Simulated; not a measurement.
# Bands by layer and vacuum level of bilayer T-MnCl2, part 4 of 4

How far below the vacuum do the levels of bilayer T-MnCl2 lie, and where along the normal do they sit?

DFT, r2SCAN, plane-wave PAW, default files, scalar-relativistic.

So far, gap on the k-mesh (eV): step 2 (the crystal that the slab is cut from) 2.87.

## Step 5: Density and potential on the grid

The density, the localisation function and the potential are written on the grid, to look at the bonding.

The input, input.yaml:

```yaml
crystal:
  lattice:
    - [3.6859999998, 0.0, 0.0]
    - [-1.8429999999, 3.1921696382, 0.0]
    - [0.0, 0.0, 23.735]
  atoms:
    - { symbol: Cl, position: [0.0, 0.0, 0.6813614288] }
    - { symbol: Mn, position: [0.3333333333, 0.6666666667, 0.6230921631], spin: 4.0 }
    - { symbol: Cl, position: [0.6666666667, 0.3333333333, 0.5650726178] }
    - { symbol: Cl, position: [0.3333333333, 0.6666666667, 0.4349273822] }
    - { symbol: Mn, position: [0.6666666667, 0.3333333333, 0.3769078369], spin: 4.0 }
    - { symbol: Cl, position: [0.0, 0.0, 0.3186385712] }
magnetization:
  spin_polarized: true
kpoints:
  mp_grid: { grid: [12, 12, 1] }
scf:
  occupations: { method: fermi_dirac, width: 0.02 }
  n_extra_bands: 8
hamiltonian:
  xc: r2scan
  pseudopotentials: { kind: paw }
output:
  forces: true
  write_density: true
  write_potential: true
  elf: true
  volumetric_format: npy
```

Launch:

```
$ dft run input.yaml --threads 4 --pin off --max-ram 12288MiB --backend cpu --events-out ev --progress --plain --runs-dir out
```

Numbers of over 12 decimals in the logs are rounded to 6 here.

The log of the run:

```text
[...]
Crystal: 6 atoms, lattice volume = 279.274 Å³
Basis set: ecut = 500 eV, 7119 PW (Γ), exchange–correlation on 108×108×720 points (64 copies of the dense FFT grid, shifted against one another)
Bands: 37, of which v1, the nominal top of the filled ones, is band 29 counted from 1 (28 counted from 0)
Symmetry: 12 space group operations
[...]
k-points: 19 of 144
[...]
Starting moments: Σ|m| = 8 μB on 2 of 6 sites
[...]
SCF iter  14: F=-12151.736640 eV  HF=-12151.736640 eV  |F-HF|=7.85e-9  |Δ(HF+E_count)|=   1.88e-8  Δρ=6.56e-7 (↑5.26e-7 ↓6.56e-7)  dr2=3.84e-9  dr2_τ=5.75e-11  dr2_m=9.85e-11  M=10.000 μB ∫|m|=10.002 μB  ethr=1.68e-11  ⟨swp⟩=7.5  Hψ=8833  notcnv=0
SCF 1 converged in 14 iterations: F = -12151.736640 eV  dr2 = 3.84e-9
[...]
SCF converged after 14 iterations
Magnetization: 10.0000 μB (34.0000 up, 24.0000 down)
Absolute magnetization: 10.0019 μB (∫|ρ↑−ρ↓|, with the PAW one-centre terms)
[...]
Per-site moments (μB) at R_I (Å): [(0.099919, 1.046939), (4.458024, 1.045608), (0.100344, 1.045608), (0.100344, 1.045608), (4.458024, 1.045608), (0.099919, 1.046939)]
Free energy (F): -12151.736640 eV
[...]
Internal energy: -12151.736640 eV  (E = F + TS)
E sigma→0 (E₀):  -12151.736640 eV
Fermi energy:    0.081947 eV
[...]
--- Forces (eV/Å), atoms counted from 1 ---
  atom   1  Cl     0.00000000     0.00000000     0.03734515
  atom   2  Mn    -0.00000000     0.00000000     0.02436246
  atom   3  Cl     0.00000000    -0.00000000    -0.01189349
  atom   4  Cl     0.00000000     0.00000000     0.01189349
  atom   5  Mn     0.00000000    -0.00000000    -0.02436246
  atom   6  Cl     0.00000000    -0.00000000    -0.03734515
  max |Σ_I F_I| component: 9.25e-18 eV/Å
--- Band table (eV; the first three rows and the last of 38) ---
  k-point 0 ↑: bands = [... 25 lower, -3.3257, -3.3257, -3.3093, -3.0960, -3.0216, -1.3711, -1.3711, -1.3412, ... 4 higher]
  k-point 1 ↑: bands = [... 25 lower, -3.2757, -3.2239, -3.1894, -2.9757, -2.8802, -1.5050, -1.4859, -1.4047, ... 4 higher]
  k-point 2 ↑: bands = [... 25 lower, -3.2805, -3.0896, -3.0577, -2.9108, -2.8009, -1.8060, -1.7061, -1.4732, ... 4 higher]
  k-point 18 ↓: bands = [... 25 lower, 2.2241, 2.4192, 2.4263, 2.4295, 2.4295, 3.0601, 3.1310, 3.1310, ... 4 higher]
```

The job ended after 11 s (4 threads of Intel Xeon 6975P-C (Granite Rapids), shared host; peak memory 1.4 GiB; 40 s of CPU time).

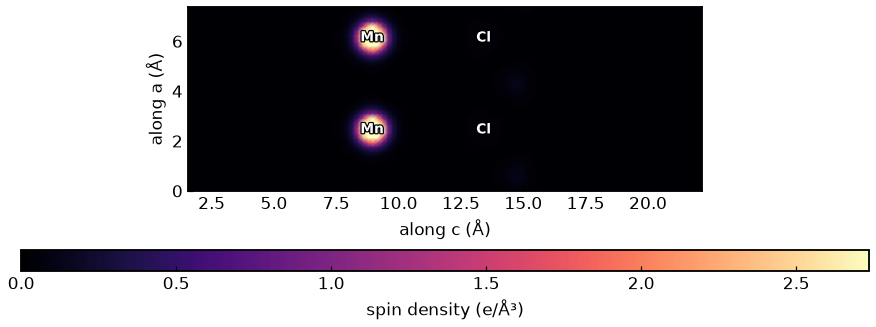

Spin density in the ca plane at fractional y = 0.333, with atoms of Cl and Mn within 0.2 Å of it. The far vacuum is left out of the map.

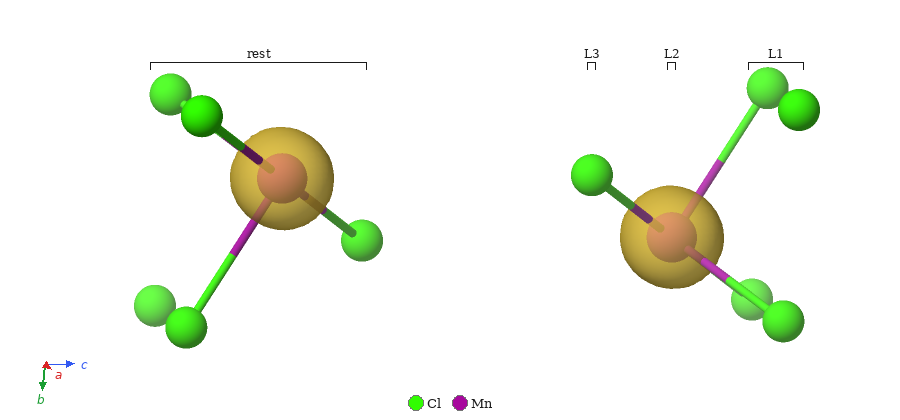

Surface of spin density = 0.59 e/Å³, which holds about 70 % of the integral of its size. Bonds to atoms that aren't drawn are left out.

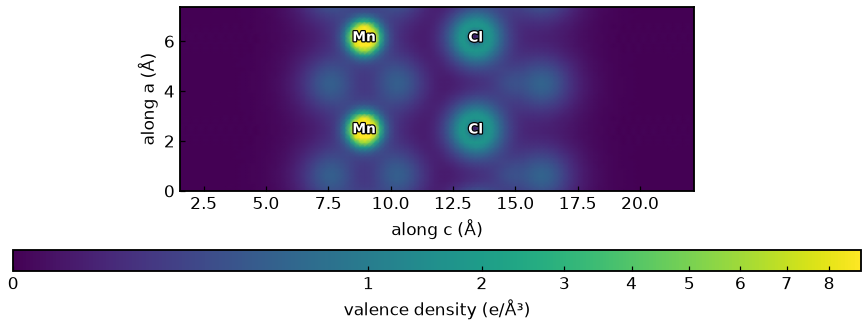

Valence density in the ca plane at fractional y = 0.333, with atoms of Cl and Mn within 0.2 Å of it. It is the smooth field of the valence electrons, not physical close to the nuclei. The colour scale is stretched toward low values. The far vacuum is left out of the map.

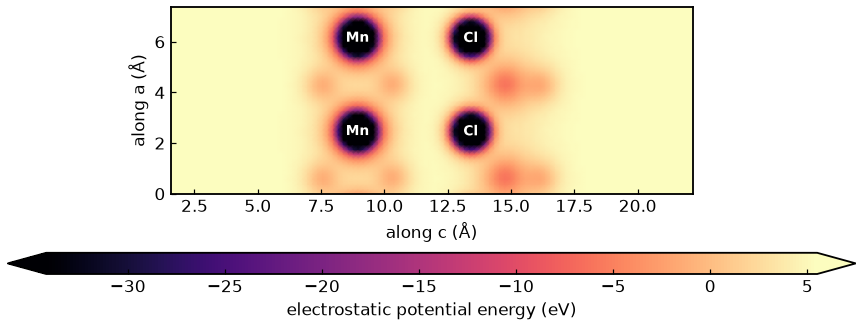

Electrostatic potential energy in the ca plane at fractional y = 0.333, with atoms of Cl and Mn within 0.2 Å of it. With pseudopotentials it is smooth inside the atoms' cores, unlike the true potential. The far vacuum is left out of the map.

## Step 6: Other settings

This step: DFT, r2SCAN, plane-wave PAW, default files, scalar-relativistic; changed: scf.algorithm = "direct_min", basis.ecutwfc = "18.4 Ry".

Other settings are tried.

Changes to input.yaml since step 5:

```diff
@@ -18,3 +18,4 @@
   occupations: { method: fermi_dirac, width: 0.02 }
-  n_extra_bands: 8
+  n_extra_bands: 9
+  algorithm: direct_min
 hamiltonian:
@@ -24,5 +25,10 @@
   forces: true
-  write_density: true
   write_potential: true
-  elf: true
-  volumetric_format: npy
+  volumetric_format: []
+  dos:
+    projected: true
+    de: 0.05
+    e_range: [-30, 12]
+    method: { smearing: { sigma: 0.12, scheme: gaussian } }
+basis:
+  ecutwfc: "18.4 Ry"
```

The log of the run:

```text
Warning: basis.ecutwfc = 250.344753 eV is below the records' recommended 500 eV, and the density's cutoff is lower with it unless basis.ecutrho_ratio is high enough to keep the records' density cutoff: compare with a run at a higher cutoff
[...]
Crystal: 6 atoms, lattice volume = 279.274 Å³
Basis set: ecut = 250.344753 eV, 2509 PW (Γ), exchange–correlation on 80×80×500 points (64 copies of the dense FFT grid, shifted against one another)
Bands: 38, of which v1, the nominal top of the filled ones, is band 29 counted from 1 (28 counted from 0)
Symmetry: 12 space group operations
[...]
k-points: 19 of 144
[...]
Starting moments: Σ|m| = 8 μB on 2 of 6 sites
[...]
SCF iter  11: F=-12149.205469 eV  HF=-12149.205469 eV  |F-HF|=5.24e-10  |Δ(HF+E_count)|=   9.18e-9  Δρ=8.88e-7 (↑5.23e-7 ↓8.88e-7)  dr2=1.58e-9  dr2_τ=6.22e-11  dr2_m=7.13e-10  M=10.000 μB ∫|m|=10.003 μB  ethr=1.27e-11  ⟨swp⟩=4.2  Hψ=4018  notcnv=0  defer=4
SCF 1 converged in 11 iterations: F = -12149.205469 eV  dr2 = 1.58e-9
  Residual-converged pass: ⟨swp⟩=5.3  Hψ=5210  notcnv=0  max |occ|·‖R‖ = 9.9e-9 eV (tolerance 1.0e-8 eV)  dr2=1.59e-9  dr2_τ=6.13e-11  dr2_m=7.10e-10  dr2_onsite=7.59e-10  max |Δocc| = 0.0e0
[...]
SCF converged after 11 iterations
Magnetization: 10.0000 μB (34.0000 up, 24.0000 down)
Absolute magnetization: 10.0031 μB (∫|ρ↑−ρ↓|, with the PAW one-centre terms)
[...]
Per-site moments (μB) at R_I (Å): [(0.100563, 1.046939), (4.476316, 1.045608), (0.100933, 1.045608), (0.100933, 1.045608), (4.476316, 1.045608), (0.100563, 1.046939)]
Free energy (F): -12149.205469 eV
[...]
Internal energy: -12149.205469 eV  (E = F + TS)
E sigma→0 (E₀):  -12149.205469 eV
Fermi energy:    0.014650 eV
[...]
--- Forces (eV/Å), atoms counted from 1 ---
  atom   1  Cl     0.00000000     0.00000000     0.08557612
  atom   2  Mn    -0.00000000     0.00000000     0.02582262
  atom   3  Cl     0.00000000    -0.00000000    -0.05900545
  atom   4  Cl     0.00000000     0.00000000     0.05900545
  atom   5  Mn     0.00000000    -0.00000000    -0.02582262
  atom   6  Cl     0.00000000    -0.00000000    -0.08557612
  max |Σ_I F_I| component: 1.85e-17 eV/Å
--- Band table (eV; the first three rows and the last of 38) ---
  k-point 0 ↑: bands = [... 25 lower, -3.3449, -3.3394, -3.3394, -3.1883, -3.1160, -1.4537, -1.4537, -1.4267, ... 5 higher]
  k-point 1 ↑: bands = [... 25 lower, -3.3031, -3.2709, -3.2375, -3.0580, -2.9634, -1.5950, -1.5679, -1.4905, ... 5 higher]
  k-point 2 ↑: bands = [... 25 lower, -3.3105, -3.1631, -3.1265, -2.9983, -2.8888, -1.8976, -1.8037, -1.5610, ... 5 higher]
  k-point 18 ↓: bands = [... 25 lower, 2.1416, 2.3415, 2.3480, 2.3527, 2.3527, 2.9654, 3.0252, 3.0252, ... 5 higher]
```

The job ended after 17 s (4 threads; peak memory 0.95 GiB; 64 s of CPU time).

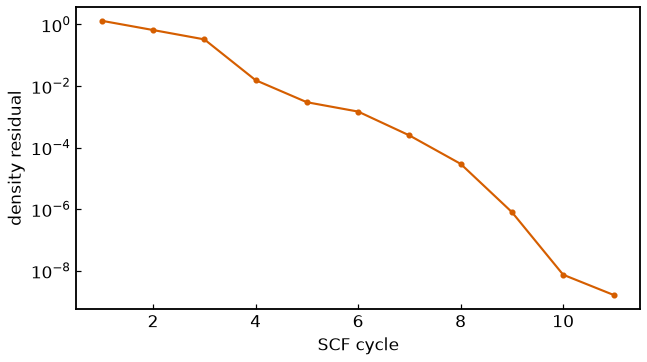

Residual by cycle in this run.

The run finished with changed settings (scf.algorithm = "direct_min" and basis.ecutwfc = "18.4 Ry"); it serves as a test.

Side by side:

```
                                                                             quantity   this run  sound run  difference
                                                                     free energy (eV)  -12149.21  -12151.74        2.53
                                                         energy at zero smearing (eV)  -12149.21  -12151.74        2.53
                                                                    Fermi energy (eV)   0.014650   0.081945     -0.0673
                                                          absolute magnetization (μB)     10.003     10.002     0.00129
                                                               gap on the k-mesh (eV)     2.8854     2.8457      0.0397
share of occupied states in no projected shell (of the occupied states in the window)     0.0066     0.0064      2.0e-4
                                                ionisation potential, upper face (eV)     6.9358     6.8447      0.0911
             upper vacuum level less the lowest empty level (Kohn–Sham affinity) (eV)     4.0504      3.999      0.0514
                                                ionisation potential, lower face (eV)     6.9358     6.8447      0.0911
```

The two runs differ clearly in the gap on the k-mesh: 2.89 eV against 2.85 eV.

## Step 7: Summary of results

```yaml
ionisation_potential: 6.84 eV
electron_affinity_kohn_sham: 4.00 eV
```

**Reading.** The valence top of bilayer T-MnCl2 lies 6.84 eV below the vacuum and the lowest empty level 4.00 eV. At 21.2 eV the valence spectrum has its highest listed peaks within 10.8 eV at 0.3 eV (Cl 3p), 2.8 eV (Cl 3p) and 4.0 eV (Cl 3p). At 1486.7 eV the valence spectrum has its highest listed peaks within 13 eV at 0.3 eV (Cl 3p), 2.1 eV (Cl 3p), 2.8 eV (Cl 3p) and 4.0 eV (Cl 3p), and the deeper Cl 3s line at 15.2 eV is higher still. The shell named is the one with most of the intensity, cross sections included, not always the one with most states there. In the main run, from 1486.7 eV towards hard X-rays the Cl 3s share grows by 31 points, as its cross section falls more slowly with photon energy than those of the shells it gains on. The state is magnetic, reached from one typed start. The in-plane lattice is the parent's, not this functional's own, and band edges are sensitive to such strain. The metal moments are parallel here, while many such compounds order antiferromagnetically, which changes gaps and band edges. The affinity uses the Kohn–Sham gap, which is too small, so the true affinity is lower and the true ionisation potential usually higher.

[Logs are printed without paths, hosts, clocks, repeated set-up lines and the standing remarks that a program may print on its own settings, such as how far it seeks lower states.]

[Hosts, paths, dates, database ids (printed as entryN), source tags and the programs' standing remarks are cut or masked in the printed files.]

[Maps of the electrostatic potential energy from the program leave out the sawtooth potential of an applied field or a dipole correction, so their vacuum need not be flat; work functions include it.]
